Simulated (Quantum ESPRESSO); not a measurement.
# Bands by layer and vacuum level of monolayer AlClO, part 2 of 7

Wanted: the bands by layer, the work function or ionisation potential, and valence spectra of monolayer AlClO.

Quantum ESPRESSO 7.5; DFT, PBEsol, plane waves, ultrasoft GBRV pseudopotentials, scalar-relativistic.

So far, gap on the k-mesh (eV): step 2 (the crystal that the slab is cut from) 3.41.

### Step 3. Relaxing the atoms

System of this step: AlClO. The cell holds 6 atoms: 2 Cl, 2 Al and 2 O. Cell: a = 3.610 Å, b = 3.620 Å, c = 19.602 Å, α = 90.0°, β = 90.0°, γ = 90.0°. It derives from AlClO. How the cell was made: sheets cut from a layered crystal; 1 sheet. Regions: L1, 1 atom (1 Cl); L2, 2 atoms (1 O and 1 Al); L3, 2 atoms (1 Al and 1 O); rest, 1 atom (1 Cl). Vacuum lies along c.

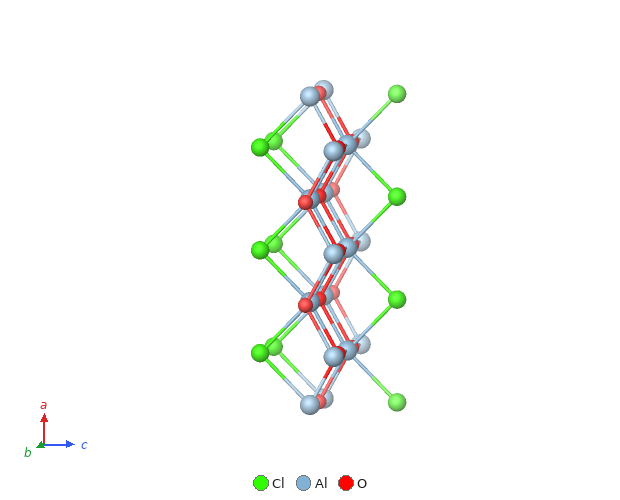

The cell of this step (chlorine green, aluminium light blue, oxygen red). 2×1×1 cells are drawn. Some periodic images of atoms are drawn too.

The cut or typed positions aren't at rest, and spectra shift with geometry, so the relaxation comes first. A dispersion term is on.

The input, relax.in:

```
&control
  calculation = 'vc-relax'
  prefix = 'pes'
  outdir = './tmp'
  pseudo_dir = './pp'
  tprnfor = .true.
  nstep = 45
  forc_conv_thr = 0.00117
/
&system
  ibrav = 0
  nat = 6
  ntyp = 3
  ecutwfc = 40.0
  ecutrho = 200.0
  occupations = 'smearing'
  nbnd = 24
  smearing = 'fd'
  degauss = 0.00147
  vdw_corr = 'dft-d3'
  dftd3_version = 4
/
&electrons
  conv_thr = 3.6e-08
  mixing_beta = 0.3
  electron_maxstep = 120
  mixing_mode = 'local-TF'
/
&ions
/
&cell
  cell_dofree = '2Dxy'
/
ATOMIC_SPECIES
Cl 35.4500 cl_pbesol_v1.4.uspp.F.UPF
Al 26.9815 al_pbesol_v1.uspp.F.UPF
O 15.9990 o_pbesol_v1.2.uspp.F.UPF
CELL_PARAMETERS angstrom
 3.610000000 0.000000000 0.000000000
 0.000000000 3.620000000 0.000000000
 0.000000000 0.000000000 19.602000000
ATOMIC_POSITIONS crystal
Cl 0.500000000 0.500000000 0.617385981
Al 0.000000000 0.500000000 0.527390062
O 0.000000000 0.000000000 0.523477196
O 0.500000000 0.500000000 0.476522804
Al 0.500000000 0.000000000 0.472609938
Cl 0.000000000 0.000000000 0.382614019
K_POINTS automatic
6 6 1 0 0 0
```

Command:

```console
$ OMP_NUM_THREADS=1 mpirun -n 4 pw.x -nk 4 -in relax.in > relax.out
```

Log:

```text
[banner, memory and clock lines left out]
Program PWSCF v.7.5 starts

          URL

     Message from routine setup:
     using ibrav=0 with symmetry is DISCOURAGED, use correct ibrav instead

     G-vector sticks info

     bravais-lattice index     =            0
     lattice parameter (alat)  =       6.8219  a.u.
     unit-cell volume          =    1728.6726 (a.u.)^3
     number of atoms/cell      =            6
     number of atomic types    =            3
     number of electrons       =        32.00
     number of Kohn-Sham states=           24
     kinetic-energy cutoff     =      40.0000  Ry
     charge density cutoff     =     200.0000  Ry
     scf convergence threshold =      3.6E-08
     mixing beta               =       0.3000
     number of iterations used =            8  local-TF  mixing
     energy convergence thresh.=      1.0E-04
     force convergence thresh. =      1.2E-03
     press convergence thresh. =      5.0E-01
     Exchange-correlation= SLA  PW   PSX  PSC
                           (   1   4  10   8   0   0   0)
     nstep                     =           45

     celldm(1)=   6.821911  celldm(2)=   0.000000  celldm(3)=   0.000000
     celldm(4)=   0.000000  celldm(5)=   0.000000  celldm(6)=   0.000000

     crystal axes: (cart. coord. in units of alat)
               a(1) = (   1.000000   0.000000   0.000000 )
               a(2) = (   0.000000   1.002770   0.000000 )
               a(3) = (   0.000000   0.000000   5.429917 )

     reciprocal axes: (cart. coord. in units 2 pi/alat)
               b(1) = (  1.000000  0.000000  0.000000 )
               b(2) = (  0.000000  0.997238  0.000000 )
               b(3) = (  0.000000  0.000000  0.184165 )

     PseudoPot. # 1 for Cl read from file:
     ./pp/cl_pbesol_v1.4.uspp.F.UPF
     Pseudo is Ultrasoft + core correction, Zval =  7.0
     Generated by new atomic code, or converted to UPF format
     Using radial grid of  909 points,  6 beta functions with:
                l(1) =   0
                l(2) =   0
                l(3) =   1
                l(4) =   1
                l(5) =   2
                l(6) =   2
     Q(r) pseudized with  8 coefficients,  rinner =    1.300   1.300   1.300
                                                       1.300   1.300

     PseudoPot. # 2 for Al read from file:
     ./pp/al_pbesol_v1.uspp.F.UPF
     Pseudo is Ultrasoft + core correction, Zval =  3.0
     Generated by new atomic code, or converted to UPF format
     Using radial grid of  893 points,  3 beta functions with:
                l(1) =   0
                l(2) =   1
                l(3) =   2
     Q(r) pseudized with  8 coefficients,  rinner =    0.900   0.900   0.900
                                                       0.900   0.900

     PseudoPot. # 3 for O  read from file:
     ./pp/o_pbesol_v1.2.uspp.F.UPF
     Pseudo is Ultrasoft + core correction, Zval =  6.0
     Generated by new atomic code, or converted to UPF format
     Using radial grid of  737 points,  5 beta functions with:
                l(1) =   0
                l(2) =   0
                l(3) =   1
                l(4) =   1
                l(5) =   2
     Q(r) pseudized with  8 coefficients,  rinner =    0.900   0.900   0.900
                                                       0.900   0.900

     atomic species   valence    mass     pseudopotential
     Cl                7.00    35.45000     Cl( 1.00)
     Al                3.00    26.98150     Al( 1.00)
     O                 6.00    15.99900     O ( 1.00)

      8 Sym. Ops., with inversion, found ( 4 have fractional translation)

   Cartesian axes

     site n.     atom                  positions (alat units)
         1        Cl     tau(   1) = (   0.5000000   0.5013850   3.3523546  )
         2        Al     tau(   2) = (   0.0000000   0.5013850   2.8636842  )
         3        O      tau(   3) = (   0.0000000   0.0000000   2.8424377  )
         4        O      tau(   4) = (   0.5000000   0.5013850   2.5874792  )
         5        Al     tau(   5) = (   0.5000000   0.0000000   2.5662327  )
         6        Cl     tau(   6) = (   0.0000000   0.0000000   2.0775623  )

     DFT-D3 Dispersion Correction (3-body terms):
       Reference C6 values for interpolation:

         atom   Coordination number   C6
         O          0.000            31.01
         O          0.993            25.63
         O          1.989            20.74
         Al         0.000          1081.08
         Al         0.965           875.51
         Al         1.931           513.50
         Al         2.915           307.19
         Cl         0.000           184.69
         Cl         0.997           180.80

       Values used:

         atom   Coordination number  R0_AB[au]  C6      C8
         Cl         2.021            2.933    180.80   7543.50
         Al         9.175            3.789    307.19  29441.29
         O          3.862            2.345     20.74    418.58
         O          3.862            2.345     20.74    418.58
         Al         9.175            3.789    307.19  29441.29
         Cl         2.021            2.933    180.80   7543.50

         Molecular C6 ( Ry / a.u.^6 ) =      4905.04

     number of k points=    16  Fermi-Dirac smearing, width (Ry)=  0.0015
                       cart. coord. in units 2pi/alat
        k(    1) = (   0.0000000   0.0000000   0.0000000), wk =   0.0555556
        k(    2) = (   0.0000000   0.1662063   0.0000000), wk =   0.1111111
        k(    3) = (   0.0000000   0.3324125   0.0000000), wk =   0.1111111
        k(    4) = (   0.0000000  -0.4986188   0.0000000), wk =   0.0555556
        k(    5) = (   0.1666667   0.0000000   0.0000000), wk =   0.1111111
        k(    6) = (   0.1666667   0.1662063   0.0000000), wk =   0.2222222
        k(    7) = (   0.1666667   0.3324125   0.0000000), wk =   0.2222222
        k(    8) = (   0.1666667  -0.4986188   0.0000000), wk =   0.1111111
        k(    9) = (   0.3333333   0.0000000   0.0000000), wk =   0.1111111
        k(   10) = (   0.3333333   0.1662063   0.0000000), wk =   0.2222222
        k(   11) = (   0.3333333   0.3324125   0.0000000), wk =   0.2222222
        k(   12) = (   0.3333333  -0.4986188   0.0000000), wk =   0.1111111
        k(   13) = (  -0.5000000   0.0000000   0.0000000), wk =   0.0555556
        k(   14) = (  -0.5000000   0.1662063   0.0000000), wk =   0.1111111
        k(   15) = (  -0.5000000   0.3324125   0.0000000), wk =   0.1111111
        k(   16) = (  -0.5000000  -0.4986188   0.0000000), wk =   0.0555556

     Dense  grid:    82751 G-vectors     FFT dimensions: (  32,  32, 180)

[...]
ATOMIC_POSITIONS (crystal)
[...]
Al               0.5000000000        0.0000000000        0.4580221545
Cl               0.0000000000        0.0000000000        0.3727267460

     XML data file
     NEW-OLD atomic charge density approx. for the potential
     New effective cutoffs (rho, wfc):  264.43   53.37

[...]
per-process dynamical memory:   116.3 Mb

     Self-consistent Calculation

[...]
total energy              =    -145.00959668 Ry
     estimated scf accuracy    <       0.00000001 Ry

     iteration # 11     ecut=    40.00 Ry     beta= 0.30
[...]
total energy              =    -145.00959669 Ry
     estimated scf accuracy    <       0.00000002 Ry

     iteration # 12     ecut=    40.00 Ry     beta= 0.30
     Davidson diagonalization with overlap
     ethr =  3.83E-11,  avg # of iterations =  2.0

[...]
End of self-consistent calculation

[...]
k = 0.0000 0.1670 0.0000 (  7358 PWs)   bands (ev):

[...]
k = 0.0000 0.3340 0.0000 (  7376 PWs)   bands (ev):

[...]
k = 0.0000-0.5010 0.0000 (  7418 PWs)   bands (ev):

[...]
k = 0.1928 0.0000 0.0000 (  7364 PWs)   bands (ev):

[...]
k = 0.1928 0.1670 0.0000 (  7351 PWs)   bands (ev):

[...]
k = 0.1928 0.3340 0.0000 (  7385 PWs)   bands (ev):

[...]
k = 0.1928-0.5010 0.0000 (  7408 PWs)   bands (ev):

[...]
k = 0.3856 0.0000 0.0000 (  7378 PWs)   bands (ev):

[...]
k = 0.3856 0.1670 0.0000 (  7383 PWs)   bands (ev):

[...]
k = 0.3856 0.3340 0.0000 (  7416 PWs)   bands (ev):

[...]
k = 0.3856-0.5010 0.0000 (  7422 PWs)   bands (ev):

[...]
k =-0.5783 0.0000 0.0000 (  7402 PWs)   bands (ev):

[...]
k =-0.5783 0.1670 0.0000 (  7396 PWs)   bands (ev):

[...]
-6.4248  -6.4248  -5.1863  -5.1863  -4.1722  -4.1722  -3.4633  -3.4633
     3.7592   3.7592   6.1073   6.1073   7.1760   7.1760   7.7496   7.7496

          k =-0.5783 0.3340 0.0000 (  7426 PWs)   bands (ev):

   -20.5844 -20.5844 -16.1221 -16.1221  -9.8615  -9.8615  -7.4873  -7.4873
    -6.3299  -6.3299  -4.8485  -4.8485  -4.1849  -4.1849  -3.9059  -3.9059
     3.9353   3.9353   4.9338   4.9338   7.3797   7.3797   7.5180   7.5180

          k =-0.5783-0.5010 0.0000 (  7404 PWs)   bands (ev):

   -20.5297 -20.5297 -16.0761 -16.0761 -10.2454 -10.2454  -7.0013  -7.0013
    -6.6942  -6.6942  -4.8235  -4.8235  -4.1915  -4.1915  -3.9444  -3.9444
     4.1326   4.1326   4.4557   4.4557   7.2616   7.2616   7.3913   7.3913

     the Fermi energy is     0.3366 ev

!    total energy              =    -145.00959669 Ry
     estimated scf accuracy    <          2.5E-10 Ry
     smearing contrib. (-TS)   =       0.00000000 Ry
     internal energy E=F+TS    =    -145.00959669 Ry

     The total energy is F=E-TS. E is the sum of the following terms:
     one-electron contribution =    -965.43414171 Ry
     hartree contribution      =     491.75201026 Ry
     xc contribution           =     -42.21198881 Ry
     ewald contribution        =     370.94171052 Ry
     DFT-D3 Dispersion         =      -0.05718695 Ry

     convergence has been achieved in  12 iterations

[...]
Forces acting on atoms (cartesian axes, Ry/au):

     atom    1 type  1   force =     0.00000000    0.00000000    0.00248404
     atom    2 type  2   force =     0.00000000    0.00000000    0.00362681
     atom    3 type  3   force =     0.00000000    0.00000000    0.00284644
     atom    4 type  3   force =     0.00000000    0.00000000   -0.00284644
     atom    5 type  2   force =     0.00000000    0.00000000   -0.00362681
     atom    6 type  1   force =     0.00000000    0.00000000   -0.00248404

     Total force =     0.007406     Total SCF correction =     0.000035

     Computing stress (Cartesian axis) and pressure

     negative rho (up, down):  3.092E-02 0.000E+00
          total   stress  (Ry/bohr**3)                   (kbar)     P=        5.39
   0.00002884   0.00000000   0.00000000            4.24        0.00        0.00
   0.00000000   0.00005603   0.00000000            0.00        8.24        0.00
   0.00000000   0.00000000   0.00002495            0.00        0.00        3.67

     Energy error            =      2.4E-03 Ry
     Gradient error          =      3.6E-03 Ry/Bohr
     Cell gradient error     =      8.2E+00 kbar

     number of scf cycles    =   9
     number of bfgs steps    =   8

     enthalpy           old  =    -145.0071731058 Ry
     enthalpy           new  =    -145.0095966922 Ry

     CASE: enthalpy          _new < enthalpy          _old

     new trust radius        =       0.0138397511 bohr
     new conv_thr            =       0.0000000011 Ry

     new unit-cell volume =   1491.85185 a.u.^3 (   221.06964 Ang^3 )
     density =      1.17824 g/cm^3

CELL_PARAMETERS (angstrom)
   3.126625096   0.000000000   0.000000000
   0.000000000   3.607056132   0.000000000
   0.000000000   0.000000000  19.602000000

ATOMIC_POSITIONS (crystal)
Cl               0.5000000000        0.5000000000        0.6272627999
Al               0.0000000000        0.5000000000        0.5419917799
O                0.0000000000        0.0000000000        0.5197844711
O                0.5000000000        0.5000000000        0.4802155289
Al               0.5000000000        0.0000000000        0.4580082201
Cl               0.0000000000        0.0000000000        0.3727372001

     XML data file
     NEW-OLD atomic charge density approx. for the potential
     New effective cutoffs (rho, wfc):  263.50   53.18

     negative rho (up, down):  3.091E-02 0.000E+00

     per-process dynamical memory:   116.3 Mb

     Self-consistent Calculation

     iteration #  1     ecut=    40.00 Ry     beta= 0.30
     Davidson diagonalization with overlap
     ethr =  1.00E-06,  avg # of iterations =  3.0

     Threshold (ethr) on eigenvalues was too large:
     Diagonalizing with lowered threshold

     Davidson diagonalization with overlap
     ethr =  2.88E-08,  avg # of iterations =  2.0

     negative rho (up, down):  3.091E-02 0.000E+00

     total energy              =    -145.00976177 Ry
     estimated scf accuracy    <       0.00001005 Ry

     iteration #  2     ecut=    40.00 Ry     beta= 0.30
     Davidson diagonalization with overlap
     ethr =  3.14E-08,  avg # of iterations =  1.0

     negative rho (up, down):  3.093E-02 0.000E+00

     total energy              =    -145.00975930 Ry
     estimated scf accuracy    <       0.00000642 Ry

     iteration #  3     ecut=    40.00 Ry     beta= 0.30
     Davidson diagonalization with overlap
     ethr =  2.01E-08,  avg # of iterations =  2.0

     negative rho (up, down):  3.093E-02 0.000E+00

     total energy              =    -145.00975978 Ry
     estimated scf accuracy    <       0.00000091 Ry

     iteration #  4     ecut=    40.00 Ry     beta= 0.30
     Davidson diagonalization with overlap
     ethr =  2.85E-09,  avg # of iterations =  1.2

     negative rho (up, down):  3.094E-02 0.000E+00

     total energy              =    -145.00975971 Ry
     estimated scf accuracy    <       0.00000038 Ry

     iteration #  5     ecut=    40.00 Ry     beta= 0.30
     Davidson diagonalization with overlap
     ethr =  1.20E-09,  avg # of iterations =  2.0

     negative rho (up, down):  3.093E-02 0.000E+00

     total energy              =    -145.00975968 Ry
     estimated scf accuracy    <       0.00000020 Ry

     iteration #  6     ecut=    40.00 Ry     beta= 0.30
     Davidson diagonalization with overlap
     ethr =  6.31E-10,  avg # of iterations =  2.0

     negative rho (up, down):  3.093E-02 0.000E+00

     total energy              =    -145.00975971 Ry
     estimated scf accuracy    <
```

The job ended after 4.5 min (4 MPI ranks of Intel Xeon Platinum 8488C (Sapphire Rapids), shared host; 18 min of CPU time).

Relaxation path:

```
step  energy less that of the first step (eV)  largest force (eV/Å)  volume (Å³)
   1                                   0.0000                2.7327       256.16
   2                                  -0.4413                2.3491       253.59
   3                                  -0.8481                1.7132       250.23
   4                                  -1.2322                0.8950       244.86
   5                                  -1.4577                1.6886       236.36
   6                                  -1.5960                1.4546       232.95
   7                                  -1.7347                1.1006       229.29
   8                                  -1.8651                0.5576       224.04
   9                                  -1.8980                0.0932       220.41
  10                                  -1.9002                0.0748       221.07
  11                                  -1.9027                0.0110       221.87
  12                                  -1.9029                0.0133       222.06
  13                                  -1.9030                0.0150       222.10
  14                                  -1.9030                0.0150       222.17
  15                                  -1.9002                0.0149       222.17
```

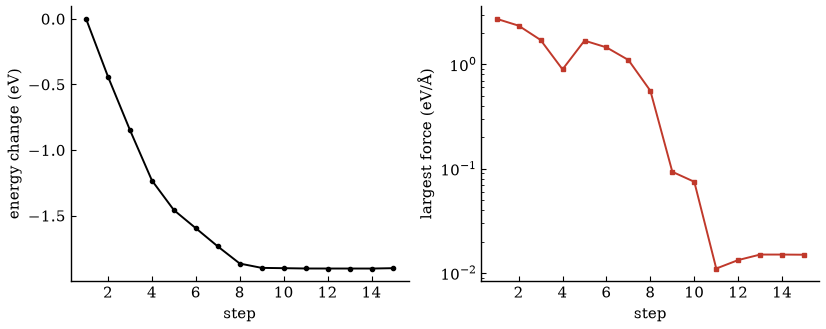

Energy and largest force along the relaxation.

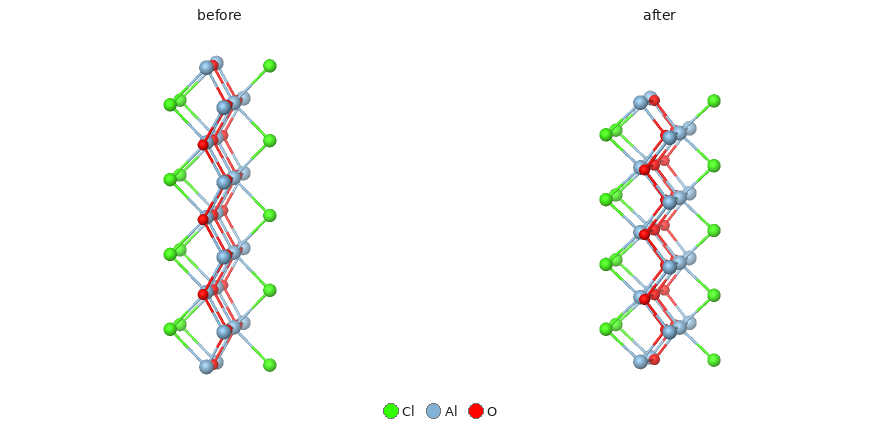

The structure before and after the relaxation, drawn at the same scale.

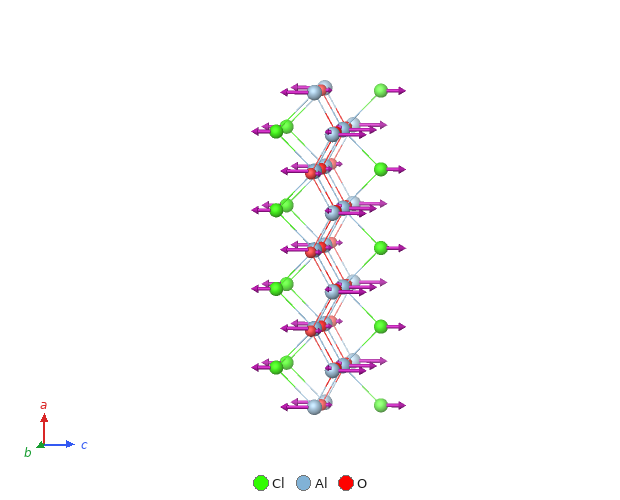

Displacements in the relaxation, exaggerated, measured against the changing cell; the longest in the cell stands for 0.29 Å. 3×1×1 cells are drawn. Some periodic images of atoms are drawn too.

```
cell as run  before  after   change
      a (Å)   3.610  3.127  -13.4 %
      b (Å)   3.620  3.624   +0.1 %
```

The atoms that moved most (Å, along periodic axes as changes of fractional coordinates times the final cell, across vacuum about the mean position):

```
atom     dx     dy      dz  length
 Al5  0.000  0.000  -0.290   0.290
 Al2  0.000  0.000   0.290   0.290
 Cl1  0.000  0.000   0.202   0.202
 Cl6  0.000  0.000  -0.202   0.202
  O4  0.000  0.000   0.069   0.069
  O3  0.000  0.000  -0.069   0.069
```

The relaxed structure:

```xyz
6
Lattice="3.1274 0.0000 0.0000 0.0000 3.6241 0.0000 0.0000 0.0000 19.6020" Properties=species:S:1:pos:R:3
Cl    1.5637    1.8120   12.3035
Al    0.0000    1.8120   10.6280
O     0.0000    0.0000   10.1917
O     1.5637    1.8120    9.4103
Al    1.5637    0.0000    8.9740
Cl    0.0000    0.0000    7.2985
```

This step gave:

| Quantity | Value |
| --- | --- |
| free energy | -1972.9583 eV |
| Fermi energy | 0.3119 eV |
| pressure | -0.024 GPa |
| gap on the k-mesh | 5.935 eV |

The relaxation ends with a largest force of 0.015 eV/Å.

(Continued in part 3 of 7.)

[Logs are printed without paths, hosts, clocks, repeated set-up lines and the standing remarks that a program may print on its own settings, such as how far it seeks lower states.]

[Hosts, paths, dates, database ids (printed as entryN), source tags and the programs' standing remarks are cut or masked in the printed files.]

[Maps of the electrostatic potential energy from the unnamed code leave out the sawtooth potential of an applied field or a dipole correction, so their vacuum need not be flat; work functions include it.]
